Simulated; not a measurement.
**SnI₃F: Born-Oppenheimer dynamics**

Aim: follow SnI₃F for 50 steps with a Nosé-Hoover thermostat (500 K) and see how far bonds stretch and how energy moves between motion and potential.

Program: an electronic-structure code, Gaussian basis. Level of theory: revPBE/def2-SVP with D4 dispersion. These are calculated values, not measurements.

1 further run of the same task is left out (for a known fault of the program). Runs told in other sessions of the task aren't counted.

**1. The relaxed structure**

An earlier PBE0-D4 in a triple-zeta def2 set relaxation fixed the geometry. Sn, I take the def2 core potential; no spin-orbit term is included.

SMILES `[F][Sn]([I])([I])[I]`, 5 atoms, charge 0, spin multiplicity 1.

Atoms are counted from 1 here; the program's logs count them from 0.

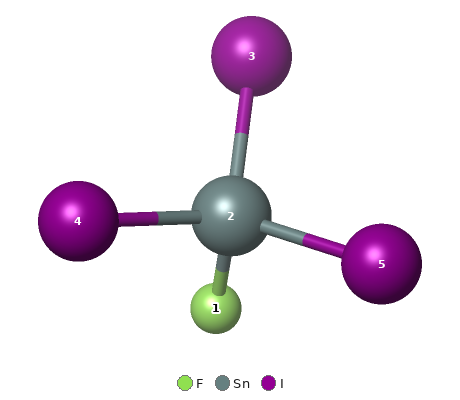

The structure; fluorine green, tin teal, iodine purple; atoms are numbered from 1 in the order of the file.

**2. The run**

in.yaml

```yaml
crystal:
  periodic: [false, false, false]
  atoms:
    - {symbol: F, position_ang: [-0.643874, -0.076455, 1.841403]}
    - {symbol: Sn, position_ang: [-0.008366, -0.016456, 0.043513]}
    - {symbol: I, position_ang: [2.127504, -1.578221, -0.025698]}
    - {symbol: I, position_ang: [-1.989179, -0.924438, -1.459068]}
    - {symbol: I, position_ang: [0.563816, 2.521870, -0.441551]}
basis:
  gaussian: {orbitals: def2-SVP}
hamiltonian: {xc: {name: revPBE}, dispersion: d4}
md: {timestep: 0.5 fs, n_steps: 50, ensemble: nvt_nose_hoover, temperature: 500, initial_velocities: maxwell_boltzmann, seed: 320}
```

Started as:

```
$ dft run in.yaml --threads 4 --pin off --events-out ev --progress --plain --max-ram 11315MiB
```

What it wrote, cut to the lines that bear on the results:

```text
Functional definition: revPBE
  name "revPBE"
  cite "Zhang & Yang, Phys. Rev. Lett. 80, 890 (1998) doi:10.1103/PhysRevLett.80.890"
  cite "Perdew, Burke & Ernzerhof, Phys. Rev. Lett. 77, 3865 (1996) doi:10.1103/PhysRevLett.77.3865"
[...]
1387 factors; their error is unknown
[...]
mean field -32856.50463690 eV, -1207.4542744674 hartree, gradient 6.3e-5 eV, S^2 0.000000; 0 other end points of the search recorded, 0 dependent functions left out
[...]
reference -32856.50468051 eV, -1207.4542760699 hartree; 53, 53 occupied and 65, 65 virtual orbitals, 1387 factors
md step     0: t =     0.00 fs  T =   500.0 K  F+E_penalty+E_count = -32857.01851506 eV  E_kin = 0.193890 eV  conserved = -32856.82462507 eV  (25 SCF iters)
[...]
md step    12: t =     6.00 fs  T =   508.6 K  F+E_penalty+E_count = -32857.02183828 eV  E_kin = 0.197217 eV  conserved = -32856.82462475 eV  (26 SCF iters)
[...]
md step    24: t =    12.00 fs  T =   542.4 K  F+E_penalty+E_count = -32857.03501545 eV  E_kin = 0.210343 eV  conserved = -32856.82464555 eV  (26 SCF iters)
[...]
md step    36: t =    18.00 fs  T =   502.0 K  F+E_penalty+E_count = -32857.01946062 eV  E_kin = 0.194655 eV  conserved = -32856.82464265 eV  (26 SCF iters)
[...]
md step    48: t =    24.00 fs  T =   395.0 K  F+E_penalty+E_count = -32856.97807625 eV  E_kin = 0.153180 eV  conserved = -32856.82462363 eV  (20 SCF iters)
[...]
md step    49: t =    24.50 fs  T =   386.2 K  F+E_penalty+E_count = -32856.97465087 eV  E_kin = 0.149756 eV  conserved = -32856.82462219 eV  (20 SCF iters)
[...]
md step    50: t =    25.00 fs  T =   377.7 K  F+E_penalty+E_count = -32856.97134473 eV  E_kin = 0.146452 eV  conserved = -32856.82462086 eV  (29 SCF iters)
Total energy: -32856.97138871 eV, -1207.4714272801 hartree
Atom 0 at    -0.706437    -0.125920     1.911818 Å, force     0.321850     0.214877    -0.878029 eV/Å
Atom 1 at    -0.034585     0.066598     0.023219 Å, force     0.116532    -1.662312     1.328723 eV/Å
Atom 2 at     2.169769    -1.640385    -0.027549 Å, force    -0.457122     0.426908    -0.030798 eV/Å
Atom 3 at    -2.002909    -0.961094    -1.460293 Å, force    -0.221482    -0.050455    -0.226371 eV/Å
Atom 4 at     0.569173     2.550404    -0.430033 Å, force     0.240221     1.070982    -0.193526 eV/Å
Dipole moment:     0.064100     0.235705    -0.414560 e Å
```

Wall time 80 s (4 threads of Arm Neoverse V1, shared host).

**3. The trajectory**

Every 4 steps, with energies from the start:

```
time (fs)  T (K)  potential (meV)  conserved (meV)  Sn2–I3 (Å)
      0.0    500              0.0             0.00       2.647
      2.0    496              1.6             0.01       2.659
      4.0    499              0.4             0.01       2.672
      6.0    509             -3.3             0.00       2.684
      8.0    522             -8.6            -0.01       2.697
     10.0    535            -13.7            -0.01       2.709
     12.0    542            -16.5            -0.02       2.721
     14.0    540            -15.6            -0.02       2.732
     16.0    526            -10.4            -0.02       2.743
     18.0    502             -0.9            -0.02       2.754
     20.0    469             11.7            -0.01       2.765
     22.0    432             26.0            -0.01       2.775
     24.0    395             40.4             0.00       2.784
```

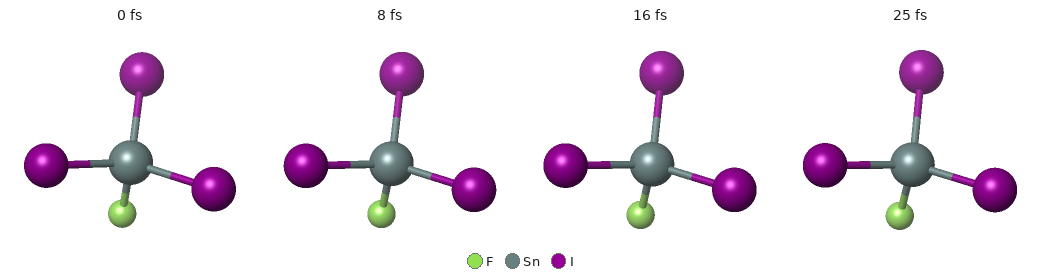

Four frames; sticks are those of the first frame.

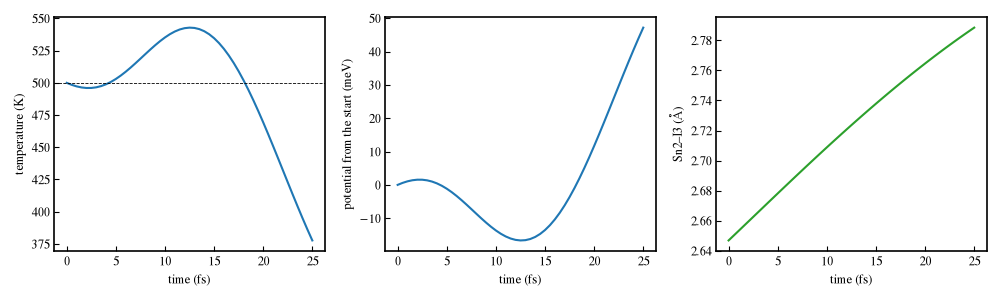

Temperature (the set value dashed), potential energy and the bond that swings most.

Positions (Å) and forces (eV/Å) at 25.0 fs:

```xyz
5

F    -0.706   -0.126    1.912    0.322    0.215   -0.878
Sn   -0.035    0.067    0.023    0.117   -1.662    1.329
I     2.170   -1.640   -0.028   -0.457    0.427   -0.031
I    -2.003   -0.961   -1.460   -0.221   -0.050   -0.226
I     0.569    2.550   -0.430    0.240    1.071   -0.194
```

**4. Summary of results**

| quantity | value |
| --- | --- |
| length | 50 steps of 0.5 fs |
| temperature, first and last frame | 500, 378 K |
| temperature, second half | mean 479 K, from 378 to 543 K |
| swing of the potential | 64 meV |
| largest change of the conserved energy | 0.02 meV |
| range of Sn2–I3 | 2.647 to 2.788 Å |

**Reading.** From 500 K at the start the temperature swings between 378 and 543 K: with 5 atoms it has no steady value yet; energy flows between kinetic and potential parts, and any thermostat adds or takes heat. The conserved energy moves by 0.02 meV, 0.0 % of the potential's swing, so the step is short enough for this stretch. Sn2–I3 swings most, by 0.14 Å; no bond breaks. A run of 25 fs gives no averages.
